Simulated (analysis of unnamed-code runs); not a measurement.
# Polaron hop: hole on S in Li₂S

In Li₂S (Fm3̄m) one electron was removed, and the hole traps itself on an S atom with the lattice distorted round it. The picture follows the energy (PBEsol+U, 81 atoms) while all atoms move in a straight line from the structure with the hole on one atom to that with it on another, 4.0 Å away, keeping the lowest state found at each point.

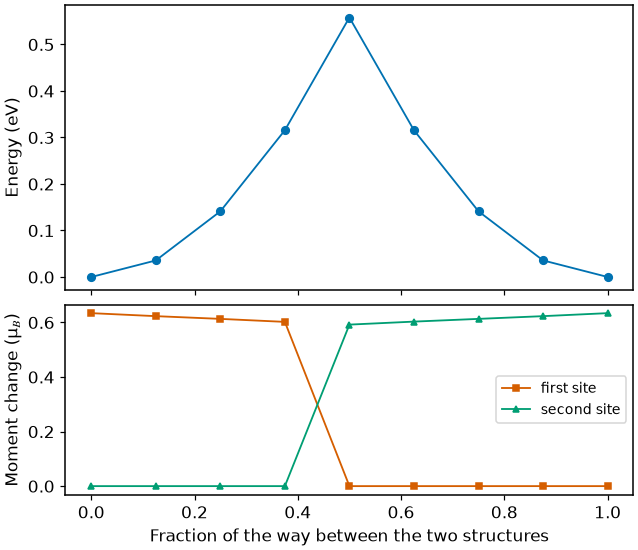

The energy rises to about 0.56 eV, where the state with the hole on the first atom crosses that with it on the second, 0.50 of the way along, and both ends are alike. At the start the hole sits on the first S atom, whose moment differs from that in the host by 0.63 μB; at the end it sits on the second. The straight line between the structures isn't the lowest path, and only a few of its points were run, so this is a rough figure for the barrier. Both the trapping and the barrier depend on the U that was chosen.

Values given without a source come from calculations.

Wall times in the study that this comes from, which may hold more runs than are used here (Li2S, 81 atoms, k-mesh 1×1×1, cutoff 420 eV), all on 4 threads of AMD EPYC 9B45 (Zen 5), shared host:

| run | level | charge | runs | wall time |
| --- | --- | --- | --- | --- |
| relaxation of atoms | PBEsol+U | 0 | 1 | 10 s |
| relaxation of atoms | PBEsol+U, spin-polarised | +1 | 2 | 48 to 56 s each |
| SCF, from a saved state | PBEsol+U, spin-polarised | +1 | 10 | 12 to 35 s each |
| SCF | PBEsol+U, spin-polarised | +1 | 1 | 14 s |

Each time is that of one step. Some steps read the files of earlier runs, which need not all be listed here.
